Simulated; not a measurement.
Mn2ZnAs2: single-point calculation (part 1 of 2)

System: Mn2ZnAs2 (P-3m1, 5 atoms in the cell).
Method: DFT, PBE, plane waves, PAW, spin-polarised.

The structure derives from an entry of the Crystallography Open Database. Figures and captions count atoms from 1; the log counts them from 0 in places.

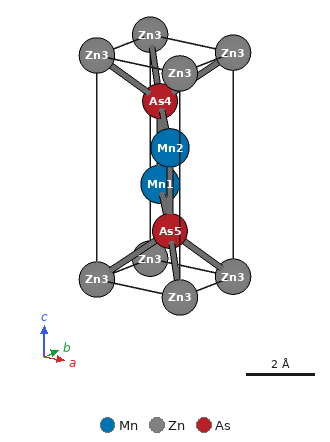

Figure 1. The structure as given in the input (ball-and-stick view of the cell of the calculation, seen slightly off an axis; atoms are numbered from 1 in the order of the input). An atom can appear more than once, as a periodic image.

### Input
```yaml
crystal:
  lattice:
    - [4.056312257182, -2.071595715957e-33, 4.789422779449e-18]
    - [-2.028156128591, 3.512869460402, -2.394711389724e-18]
    - [7.678965671904e-18, 2.214283866963e-33, 6.711054615578]
  atoms:
    - { symbol: Mn, position: [0.3333333333333, 0.6666666666667, 0.3899676373573], spin: 3.5 }
    - { symbol: Mn, position: [0.6666666666667, 0.3333333333333, 0.6100322744209], spin: -3.5 }
    - { symbol: Zn, position: [1.13553146774e-23, 5.787094623417e-35, 6.379246637153e-08] }
    - { symbol: As, position: [0.3333333333333, 0.6666666666667, 0.7611221344544] }
    - { symbol: As, position: [0.6666666666667, 0.3333333333333, 0.2388778899749] }
basis:
  ecutwfc: 420
  ecutrho_ratio: 8
kpoints:
  mp_grid: { grid: [4, 4, 3] }
hamiltonian:
  xc: pbe
scf:
  occupations: { method: gaussian, width: 0.05 }
output:
  forces: true
  stress: true
  write_density: true
  write_potential: true
  elf: true
  volumetric_format: npy
magnetization:
  spin_polarized: true
```

Hardware: 4 threads of Arm Neoverse V2, 24 GiB of memory available, shared host.

Run as:
```bash
dft run input.yaml --threads 4 --pin off --max-ram 8192MiB --backend cpu --events-out ev --progress --plain --runs-dir out
```

### The program's output
```
Engine: dft, aarch64-unknown-linux-gnu
Pseudopotentials: kind: paw
Pseudopotential: Mn, paw, valence charge 15, recommended cutoff 420 eV (normal), Mn.paw
Pseudopotential: Zn, paw, valence charge 12, recommended cutoff 420 eV (normal), Zn.paw
Pseudopotential: As, paw, valence charge 15, recommended cutoff 420 eV (normal), As.paw
Functional definition: PBE
  parameter kappa = 0.804
  parameter beta = 0.06672455060314922
  exchange = pbe_x(kappa = kappa, mu = beta*pi^2/3)
  correlation = pbe_c(beta = beta)
Crystal: 5 atoms, lattice volume = 95.628 Å³
Basis set: ecut = 420 eV, 1883 PW (Γ), exchange–correlation on 80×80×128 points (8 copies of the dense FFT grid, shifted against one another)
Bands: 48, of which v1, the nominal top of the filled ones, is band 36 counted from 1 (35 counted from 0)
Symmetry: 6 space group operations
Space group: P3m1 (ITA 156), of the structure as read, at distance tolerance 4.6e-5 Å
Magnetic group: BNS 164.87 (UNI 1317), of the structure as read, at distance tolerance 4.6e-5 Å
k-points: 9 of 48 (time reversal used)
Non-local potential: Mn, projectors of the file, l = 0: 3, l = 1: 2, l = 2: 3, l = 3: 1
Non-local potential: Zn, projectors of the file, l = 0: 2, l = 1: 2, l = 2: 3, l = 3: 1
Non-local potential: As, projectors of the file, l = 0: 2, l = 1: 2, l = 2: 3, l = 3: 1
PAW form: soft (Blöchl's): semilocal exchange-correlation on the pseudo side does not see the compensation charge
PAW one-centre angular grid: Mn, 590 points (default); XC on 64 Gauss nodes
PAW one-centre angular grid: Zn, 590 points (default); XC on 64 Gauss nodes
PAW one-centre angular grid: As, 590 points (default); XC on 64 Gauss nodes
Initial density: superposition of atomic densities (chi_scale 0.1, normalization cell)
Starting moments: Σ|m| = 7 μB on 2 of 5 sites
Starting magnetic order: antiferromagnet; an inversion exchanges its spin sublattices: spin-degenerate at every k-point
Initial wavefunctions: pseudopotential atomic-orbital guess
Functional: x = pbe(κ = 0.804, μ = 0.2195149727645171), c = pbe(β = 0.06672455060314922)
SCF iter   1: F=—  HF=-20828.444362 eV  |F-HF|=—  |Δ(HF+E_count)|=         —  Δρ=2.51e-2 (↑2.51e-2 ↓2.51e-2)  dr2=4.07e0  dr2_m=2.85e-1  M=-0.000 μB ∫|m|=7.609 μB  β_m=0.30  ethr=3.10e-3  ⟨swp⟩=5.7  Hψ=2949  notcnv=0
Mixer restart at iter 1: flushing history
preconditioner: auto → Resta (q_TF=auto, 2.602 Å⁻¹)  ε∞=9.1  [insulator: Δε(μ)=0.147 eV  Ē_g=7.981 eV  σ=0.050 eV  W_gap=0.96  n_scr=34 (ndim 8)  ℏωp=22.8 eV  f_vac=0.000  D(μ)=0.93/eV (n_scr^D=2)  ε∞_Penn≈9.1]
spin=Collinear: Resta preconditioning applied to the charge; magnetization (m = ρ↑ − ρ↓) channel mixes plain (no charge-response kernel on spin).
SCF iter   2: F=—  HF=-20828.479320 eV  |F-HF|=—  |Δ(HF+E_count)|=   3.50e-2  Δρ=1.93e-2 (↑1.93e-2 ↓1.93e-2)  dr2=2.27e0  dr2_m=1.71e-1  M=-0.000 μB ∫|m|=7.666 μB  β_m=0.63  ethr=3.10e-3  ⟨swp⟩=2.0  Hψ=1130  notcnv=0  defer=94
SCF iter   3: F=—  HF=-20828.950285 eV  |F-HF|=—  |Δ(HF+E_count)|=   4.71e-1  Δρ=1.03e-2 (↑1.03e-2 ↓1.03e-2)  dr2=3.48e-1  dr2_m=3.87e-3  M=-0.000 μB ∫|m|=7.712 μB  β_m=0.53  ethr=3.10e-3  ⟨swp⟩=2.4  Hψ=1436  notcnv=0  defer=100
SCF iter   4: F=—  HF=-20828.768722 eV  |F-HF|=—  |Δ(HF+E_count)|=   1.82e-1  Δρ=2.82e-3 (↑2.82e-3 ↓2.82e-3)  dr2=1.75e-2  dr2_m=3.09e-3  M=-0.000 μB ∫|m|=7.759 μB  β_m=0.71  ethr=4.84e-4  ⟨swp⟩=2.0  Hψ=1412  notcnv=0  defer=100
SCF iter   5: F=—  HF=-20828.775065 eV  |F-HF|=—  |Δ(HF+E_count)|=   6.34e-3  Δρ=1.51e-3 (↑1.51e-3 ↓1.51e-3)  dr2=6.51e-3  dr2_m=1.07e-3  M=-0.000 μB ∫|m|=7.789 μB  β_m=0.67  ethr=2.43e-5  ⟨swp⟩=2.1  Hψ=1740  notcnv=0  defer=100
SCF iter   6: F=—  HF=-20828.773692 eV  |F-HF|=—  |Δ(HF+E_count)|=   1.37e-3  Δρ=1.04e-3 (↑1.04e-3 ↓1.04e-3)  dr2=5.07e-3  dr2_m=4.70e-5  M=-0.000 μB ∫|m|=7.796 μB  β_m=0.83  ethr=9.05e-6  ⟨swp⟩=2.1  Hψ=1537  notcnv=0  defer=100
SCF iter   7: F=—  HF=-20828.774755 eV  |F-HF|=—  |Δ(HF+E_count)|=   1.06e-3  Δρ=4.00e-4 (↑4.00e-4 ↓3.99e-4)  dr2=6.26e-4  dr2_m=4.72e-6  M=-0.000 μB ∫|m|=7.806 μB  β_m=0.72  ethr=7.05e-6  ⟨swp⟩=3.0  Hψ=1628  notcnv=0  defer=100
SCF iter   8: F=—  HF=-20828.774577 eV  |F-HF|=—  |Δ(HF+E_count)|=   1.79e-4  Δρ=2.89e-4 (↑2.89e-4 ↓2.88e-4)  dr2=1.66e-4  dr2_m=3.35e-5  M=-0.000 μB ∫|m|=7.803 μB  β_m=0.70  ethr=8.69e-7  ⟨swp⟩=2.0  Hψ=1362  notcnv=0  defer=100
SCF iter   9: F=—  HF=-20828.774569 eV  |F-HF|=—  |Δ(HF+E_count)|=   7.75e-6  Δρ=1.42e-4 (↑1.42e-4 ↓1.41e-4)  dr2=5.04e-5  dr2_m=6.80e-6  M=-0.000 μB ∫|m|=7.802 μB  β_m=0.85  ethr=2.30e-7  ⟨swp⟩=2.0  Hψ=1281  notcnv=0  defer=100
SCF iter  10: F=—  HF=-20828.774592 eV  |F-HF|=—  |Δ(HF+E_count)|=   2.25e-5  Δρ=2.92e-5 (↑2.90e-5 ↓2.92e-5)  dr2=3.63e-6  dr2_m=4.36e-8  M=0.000 μB ∫|m|=7.802 μB  β_m=0.93  ethr=7.01e-8  ⟨swp⟩=2.0  Hψ=1052  notcnv=0  defer=100
SCF iter  11: F=—  HF=-20828.774593 eV  |F-HF|=—  |Δ(HF+E_count)|=   1.56e-6  Δρ=1.05e-5 (↑1.05e-5 ↓9.69e-6)  dr2=3.67e-7  dr2_m=2.57e-9  M=0.000 μB ∫|m|=7.801 μB  β_m=0.96  ethr=5.04e-9  ⟨swp⟩=2.0  Hψ=1050  notcnv=0  defer=100
SCF iter  12: F=—  HF=-20828.774593 eV  |F-HF|=—  |Δ(HF+E_count)|=   2.66e-7  Δρ=1.40e-5 (↑1.40e-5 ↓1.27e-5)  dr2=4.47e-7  dr2_m=9.65e-9  M=0.000 μB ∫|m|=7.801 μB  β_m=0.68  ethr=5.10e-10  ⟨swp⟩=2.0  Hψ=1444  notcnv=0  defer=100
SCF iter  13: F=—  HF=-20828.774593 eV  |F-HF|=—  |Δ(HF+E_count)|=   1.65e-7  Δρ=1.59e-6 (↑1.59e-6 ↓1.44e-6)  dr2=7.18e-9  dr2_m=7.87e-11  M=-0.000 μB ∫|m|=7.801 μB  β_m=0.84  ethr=5.10e-10  ⟨swp⟩=2.0  Hψ=1281  notcnv=0  defer=100
SCF iter  14: F=-20828.774593 eV  HF=-20828.774593 eV  |F-HF|=3.04e-8  |Δ(HF+E_count)|=   8.54e-9  Δρ=2.83e-6 (↑2.51e-6 ↓2.83e-6)  dr2=3.18e-8  dr2_m=9.85e-11  M=0.000 μB ∫|m|=7.801 μB  ethr=9.97e-12  ⟨swp⟩=11.3  Hψ=5689  notcnv=0
SCF 1 converged in 14 iterations: F = -20828.774593 eV  dr2 = 3.18e-8
  greatest PAW one-centre occupation: 1.002 electrons in one spin orbital (limit 2), on the Mn atom at site 0 (counted from 0), in its partial waves of l = 1
```

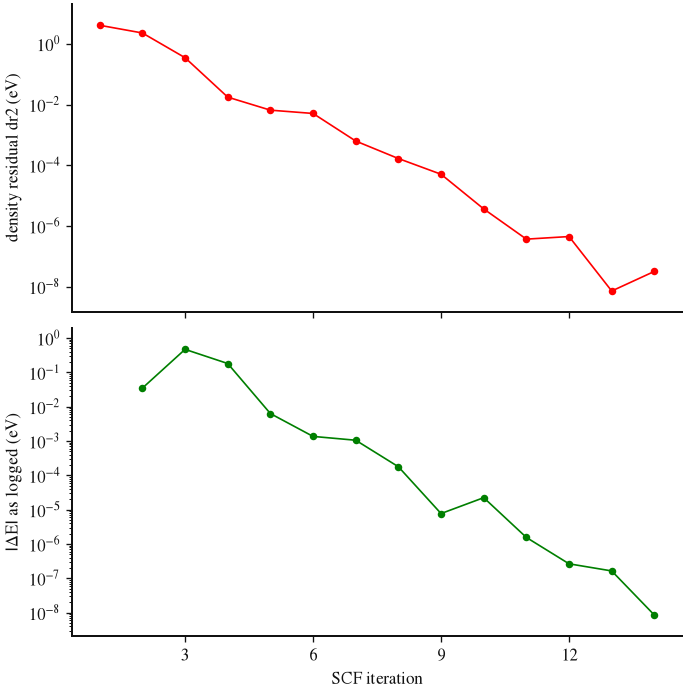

Figure 2. Convergence of the self-consistent field: density residual dr2 and size of the energy change against the SCF iteration. The residual comes down, with one marked jump up, by a factor of about 4, at step 14.

```
SCF converged after 14 iterations
Magnetization: 0.0000 μB (36.0000 up, 36.0000 down)
Absolute magnetization: 7.8060 μB (∫|ρ↑−ρ↓|, with the PAW one-centre terms)
Spin contamination: 3.8407 ħ² per cell (⟨S²⟩ above its minimum at these occupations)
Per-site moments (μB) at R_I (Å): [(3.4567923335514403, 1.0274707165948602), (-3.45678402780444, 1.0274704047416903), (-1.044051299097322e-6, 1.1706977443388056), (0.011390110250370903, 1.0274707165948602), (-0.011397213048181209, 1.0274704047416903)]
Free energy (F): -20828.774593 eV
Harris-Foulkes:  -20828.774593 eV  (|F-HF|=3.04e-8)
Internal energy: -20828.774319 eV  (E = F + TS)
E sigma→0 (E₀):  -20828.774456 eV
Entropy (-TS):   -0.000275 eV (-0.055 meV/atom)
Fermi energy:    10.675041 eV
--- Per-component energies (eV) ---
  E_band       = -1011.519675
  E_kinetic    = 939.365158
  E_local      = -9731.976554  (includes V_loc(G=0)·N_el)
  E_nonlocal   = -229.826921
  E_hartree    = 4526.339699
  E_xc         = -518.251679
  E_vxc        = -495.169275  (∫ρ·V_xc dr)
  E_paw        = -8108.701185  (= ΣΔE_a)
  E_vpaw       = -546.593339  (= ΣTr[D̂ρ^β])
  E_aug_tail   = 0.000012  (compensation charges beyond the density's cutoff)
  E_ewald      = -7705.722847
  E_smearing   = -0.000275  (= −TS)
  E_closure    = 0.000000  (closes the sum)
  Σ components = -20828.774593   (vs F -20828.774593, Δ=0.00e0)
--- Forces (eV/Å), atoms counted from 1 ---
  atom   1  Mn     0.00000000    -0.00000000    -0.04543536
  atom   2  Mn    -0.00000000     0.00000000     0.04546273
  atom   3  Zn     0.00000000     0.00000000     0.00000235
  atom   4  As     0.00000000     0.00000000    -0.01417500
  atom   5  As     0.00000000    -0.00000000     0.01417699
  max |Σ_I F_I| component: 3.17e-5 eV/Å
--- Stress (GPa, compression-positive) ---
       -2.717176       0.000000       0.000000
        0.000000      -2.717176      -0.000000
        0.000000      -0.000000      -2.846265
  P = ⅓ Tr σ = -2.7602 GPa (-27.602 kbar)
--- Band table (eV; the first three rows and the last of 18) ---
  k-point 0 ↑: bands = ["-70.5485", "-66.7308", "-39.3629", "-39.3629", "-39.1818", "-35.5586", "-35.5586", "-35.5545", "-24.6728", "-24.6728", "-24.6704", "-24.6665", "-24.6665", "-24.6592", "-24.6571", "-24.6571", "-24.6543", "-24.6543", "-1.5459", "-0.3042", "3.3661", "3.3699", "3.3699", "3.4758", "3.4758", "4.8530", "7.0070", "7.0070", "7.2451", "7.7217", "7.7217", "9.1410", "9.1410", "10.1665", "11.0827", "11.0827", "11.3104", "11.8686", "11.8686", "12.7286", "13.2461", "13.2461", "14.1334", "15.9578", "15.9578", "16.4022", "17.1437", "17.2370"]
  k-point 1 ↑: bands = ["-70.5485", "-66.7308", "-39.3629", "-39.3629", "-39.1818", "-35.5586", "-35.5586", "-35.5545", "-24.6728", "-24.6728", "-24.6704", "-24.6665", "-24.6665", "-24.6592", "-24.6571", "-24.6571", "-24.6543", "-24.6543", "-1.3002", "-0.6877", "3.3687", "3.3687", "3.3967", "3.4759", "3.4759", "5.3235", "7.0138", "7.0138", "7.1206", "7.6883", "7.6883", "9.1986", "9.1986", "9.3977", "10.9815", "10.9815", "11.7051", "12.1014", "12.1014", "13.2088", "13.2534", "13.2534", "13.5790", "15.1060", "15.1060", "16.5124", "17.0515", "17.6023"]
```

The run behind this (5 atoms in its input) took 4.2 s (wall time) on 4 threads of Arm Neoverse V2. The machine was shared with other jobs. The program was a development build.
